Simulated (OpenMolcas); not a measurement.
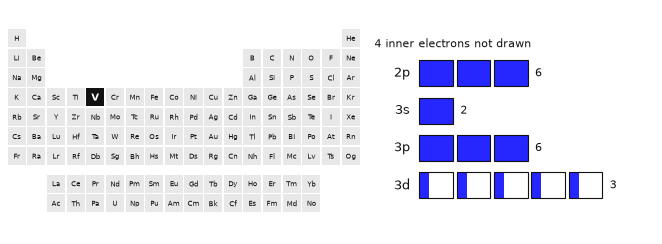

Left, the place of vanadium in the periodic table; right, the outer shells of the leading configuration of the lowest level: a box for each of the 2l + 1 orbitals, shaded by the share of the shell that is filled, with the electron count at the right.

## V²⁺: multiconfigurational calculation (part 1 of 2)

- system: V²⁺, among 6 point charges of −2.2 e at 2.03 Å, trigonal antiprism (D3d), axial distortion 1.05, whose field is part of the energies.
- method: state-averaged CASSCF, active space 3 electrons in the shell 3d, basis ANO-RCC-VDZP, DKH2 scalar Hamiltonian, spin-orbit coupling by RASSI with atomic mean-field integrals (OpenMolcas)

## The input
```
&GATEWAY
Coord
1

V 0.0 0.0 0.0
Basis=ANO-RCC-VDZP
Group=XYZ
NoMove
AngMom=0.0 0.0 0.0
AMFI
XField
3 Angstrom 0
0.000000 1.711559 1.091543 -2.200000
1.482253 -0.855779 1.091543 -2.200000
1.482253 0.855779 -1.091543 -2.200000
&SEWARD
&RASSCF
FileOrb=start.orb
Symmetry=1
Spin=4
nActEl=3 0 0
Inactive=3 6
Ras2=5 0
CIRoot=10 10 1
SDav=10
CIMx=300
Iter=120 100
PrWF=0.3
OrbListing=Nothing
MaxOrb=0
SupSym
1
10 4 5 6 7 8 11 12 13 14 15
0
>>> COPY $Project.JobIph JOB001
&RASSCF
FileOrb=start.orb
Symmetry=1
Spin=2
nActEl=3 0 0
Inactive=3 6
Ras2=5 0
CIRoot=40 40 1
SDav=40
CIMx=300
Iter=120 100
PrWF=0.3
OrbListing=Nothing
MaxOrb=0
SupSym
1
10 4 5 6 7 8 11 12 13 14 15
0
>>> COPY $Project.JobIph JOB002
&RASSI
NrOfJobIphs=2 10 40
1 2 3 4 5 6 7 8 9 10
1 2 3 4 5 6 7 8 9 10 11 12 13 14 15 16 17 18 19 20 21 22 23 24 25 26 27
28 29 30 31 32 33 34 35 36 37 38 39 40
IphNames
JOB001
JOB002
EJob
SpinOrbit
DIPRint=1.0
SOCoupling=1000.0
Subsets=2
Property=9
'ANGMOM' 1 'ANGMOM' 2 'ANGMOM' 3 'MLTPL  1' 1 'MLTPL  1' 2 'MLTPL  1' 3
'AMFI' 1 'AMFI' 2 'AMFI' 3
SOProperty=3
'ANGMOM' 1 'ANGMOM' 2 'ANGMOM' 3
```

The file start.orb holds starting orbitals from an earlier step. A driver script formed the levels outside the program, from RASSI's spin-orbit matrix and the active-space energies, averaged over the components of each term or state.

Hardware: 1 CPU thread, shared host.

Launched with:
```bash
OMP_NUM_THREADS=1 MOLCAS_MEM=1689 MOLCAS_PROJECT=a pymolcas a.inp > a.log  # once for each step of the input, in one work folder
```

## The program's output (extracts)
```
--- SEWARD ---
Basis set label: V.ANO-RCC...5S4P2D1F.

      Electronic valence basis set:
      ------------------
      Associated Effective Charge  23.000000 au
      Associated Actual Charge     23.000000 au
      Nuclear Model: Point charge

      Shell  nPrim  nBasis  Cartesian Spherical Contaminant
         s      21       5        X
         p      15       4        X
         d      10       2                 X
         f       6       1                 X
                  Relativistic Douglas-Kroll-Hess integrals:
                    - DKH order of Hamiltonian: 2
                    - DKH order of Properties : 0
                  Atomic mean-field integrals
--- RASSCF ---
Wave function specifications:
      -----------------------------

      Number of closed shell electrons          18
      Number of electrons in active shells       3
      Max number of holes in RAS1 space          0
      Max nr of electrons in RAS3 space          0
      Number of inactive orbitals                9
      Number of active orbitals                  5
      Number of secondary orbitals              20
      Spin quantum number                      1.5
      State symmetry                             1
Orbital specifications:
      -----------------------

      Symmetry species                           1   2
                                                ag  au
      Frozen orbitals                            0   0
      Inactive orbitals                          3   6
      Active orbitals                            5   0
      RAS1 orbitals                              0   0
      RAS2 orbitals                              5   0
      RAS3 orbitals                              0   0
      Secondary orbitals                         7  13
      Deleted orbitals                           0   0
      Number of basis functions                 15  19
      Number of CSFs                            10
      Number of root(s) required                10
      Iter CI   SX   CI       RASSCF       Energy    max ROT     max BLB   max BLB  Level Ln srch  Step   QN
          iter iter root      energy       change     param      element    value   shift minimum  type update
 Nr of preliminary CI iterations:   1
        1   1    8    0  -954.25968033    0.00E+00  -1.47E-01*   4  10 2 -1.28E-01*  0.02   0.00    SX    NO
        2   1    7    0  -954.28772698   -2.80E-02* -1.11E-01*   6  12 2  1.12E-01*  0.13   0.00    SX    NO
        3   1    7    0  -954.29407644   -6.35E-03*  7.25E-02    4  10 2 -7.47E-02*  0.02   0.00    SX    NO
        4   1    7    0  -954.29620485   -2.13E-03*  5.83E-02    6  12 2  5.79E-02*  0.09   0.00    SX    NO
        5   1    7    0  -954.29777248   -1.57E-03*  2.28E-02    4  10 2 -4.45E-02*  0.03   0.57    LS   YES
        6   1    6    0  -954.29989664   -2.12E-03*  2.08E-03    4  10 2 -4.29E-03*  0.06   1.10    QN   YES
        7   1    4    0  -954.29991439   -1.77E-05* -1.62E-05    4  10 2 -1.07E-04*  0.06   1.01    QN   YES
        8   1    4    0  -954.29991439   -6.03E-09   9.16E-06    4  10 2 -1.18E-05   0.06   1.14    QN   YES
      Convergence after  8 iterations
        9   1    4    0  -954.29991439   -1.68E-10   9.16E-06    6  12 2  5.17E-07   0.06   1.14    QN   YES
      Natural orbitals and occupation numbers for root  1
      sym 1:   0.000754   0.999246   1.000000   0.999246   0.000754
      Natural orbitals and occupation numbers for root  2
      sym 1:   0.499998   0.500002   1.000000   0.499998   0.500002
      Natural orbitals and occupation numbers for root  3
      sym 1:   0.700030   1.000000   0.299970   0.700030   0.299970
::    RASSCF root number  1 Total energy:   -954.36926706
::    RASSCF root number  2 Total energy:   -954.33325204
::    RASSCF root number  3 Total energy:   -954.32730395
::    RASSCF root number  4 Total energy:   -954.32730395
::    RASSCF root number  5 Total energy:   -954.30112554
::    RASSCF root number  6 Total energy:   -954.30112551
::    RASSCF root number  7 Total energy:   -954.29348373
::    RASSCF root number  8 Total energy:   -954.26691393
::    RASSCF root number  9 Total energy:   -954.23968413
::    RASSCF root number 10 Total energy:   -954.23968410
--- RASSCF ---
Wave function specifications:
      -----------------------------

      Number of closed shell electrons          18
      Number of electrons in active shells       3
      Max number of holes in RAS1 space          0
      Max nr of electrons in RAS3 space          0
      Number of inactive orbitals                9
      Number of active orbitals                  5
      Number of secondary orbitals              20
      Spin quantum number                      0.5
      State symmetry                             1
Orbital specifications:
      -----------------------

      Symmetry species                           1   2
                                                ag  au
      Frozen orbitals                            0   0
      Inactive orbitals                          3   6
      Active orbitals                            5   0
      RAS1 orbitals                              0   0
      RAS2 orbitals                              5   0
      RAS3 orbitals                              0   0
      Secondary orbitals                         7  13
      Deleted orbitals                           0   0
      Number of basis functions                 15  19
      Number of CSFs                            40
      Number of root(s) required                40
      Iter CI   SX   CI       RASSCF       Energy    max ROT     max BLB   max BLB  Level Ln srch  Step   QN
          iter iter root      energy       change     param      element    value   shift minimum  type update
 Nr of preliminary CI iterations:   1
        1   1    6    0  -954.20758428    0.00E+00   2.49E-02    8  15 1 -1.01E-02*  0.05   0.00    SX    NO
        2   1    7    0  -954.20832667   -7.42E-04* -1.69E-02    4  12 2 -2.45E-02*  0.03   0.00    SX    NO
        3   1    6    0  -954.20845926   -1.33E-04* -1.58E-02    4  12 2  1.70E-02*  0.05   0.00    SX    NO
        4   1    6    0  -954.20855593   -9.67E-05* -1.34E-02    4  12 2 -1.54E-02*  0.03   0.00    SX    NO
        5   1    6    0  -954.20862073   -6.48E-05*  6.08E-03    4  12 2  1.32E-02*  0.04   0.53    LS   YES
        6   1    5    0  -954.20882574   -2.05E-04* -2.16E-04    6  10 2  3.18E-04*  0.04   1.03    QN   YES
        7   1    4    0  -954.20882594   -2.03E-07* -4.63E-06    4  12 2 -1.77E-05   0.04   1.00    QN   YES
        8   1    3    0  -954.20882594   -3.25E-10   8.68E-07    4  12 2 -3.35E-06   0.04   1.23    QN   YES
      Convergence after  8 iterations
        9   1    3    0  -954.20882594   -1.15E-11   8.68E-07    6  10 2  4.54E-08   0.04   1.23    QN   YES
      Natural orbitals and occupation numbers for root  1
      sym 1:   0.016202   0.941802   1.373259   0.622327   0.046410
      Natural orbitals and occupation numbers for root  2
      sym 1:   0.051423   0.613789   1.369167   0.953091   0.012530
      Natural orbitals and occupation numbers for root  3
      sym 1:   0.025146   0.990567   0.968575   0.990566   0.025146
::    RASSCF root number  1 Total energy:   -954.30019284
::    RASSCF root number  2 Total energy:   -954.30019283
::    RASSCF root number  3 Total energy:   -954.29742682
::    RASSCF root number  4 Total energy:   -954.29320315
::    RASSCF root number  5 Total energy:   -954.29320315
::    RASSCF root number  6 Total energy:   -954.27402358
::    RASSCF root number  7 Total energy:   -954.27402357
::    RASSCF root number  8 Total energy:   -954.27026848
::    RASSCF root number  9 Total energy:   -954.26627937
::    RASSCF root number 10 Total energy:   -954.26054306
::    RASSCF root number 11 Total energy:   -954.26054305
::    RASSCF root number 12 Total energy:   -954.25795594
::    RASSCF root number 13 Total energy:   -954.25014506
::    RASSCF root number 14 Total energy:   -954.25014506
::    RASSCF root number 15 Total energy:   -954.24882184
::    RASSCF root number 16 Total energy:   -954.24336687
::    RASSCF root number 17 Total energy:   -954.24336684
::    RASSCF root number 18 Total energy:   -954.22643774
::    RASSCF root number 19 Total energy:   -954.22643770
::    RASSCF root number 20 Total energy:   -954.22495941
::    RASSCF root number 21 Total energy:   -954.21609731
::    RASSCF root number 22 Total energy:   -954.20430286
::    RASSCF root number 23 Total energy:   -954.20430280
::    RASSCF root number 24 Total energy:   -954.20224102
::    RASSCF root number 25 Total energy:   -954.20224102
::    RASSCF root number 26 Total energy:   -954.20147855
::    RASSCF root number 27 Total energy:   -954.18503868
::    RASSCF root number 28 Total energy:   -954.18303536
::    RASSCF root number 29 Total energy:   -954.18303534
::    RASSCF root number 30 Total energy:   -954.17089342
```

(Continued in part 2.) Outcome of the run: converged.

The OpenMolcas run behind this took 18 s (wall time) on one thread (processor not recorded).
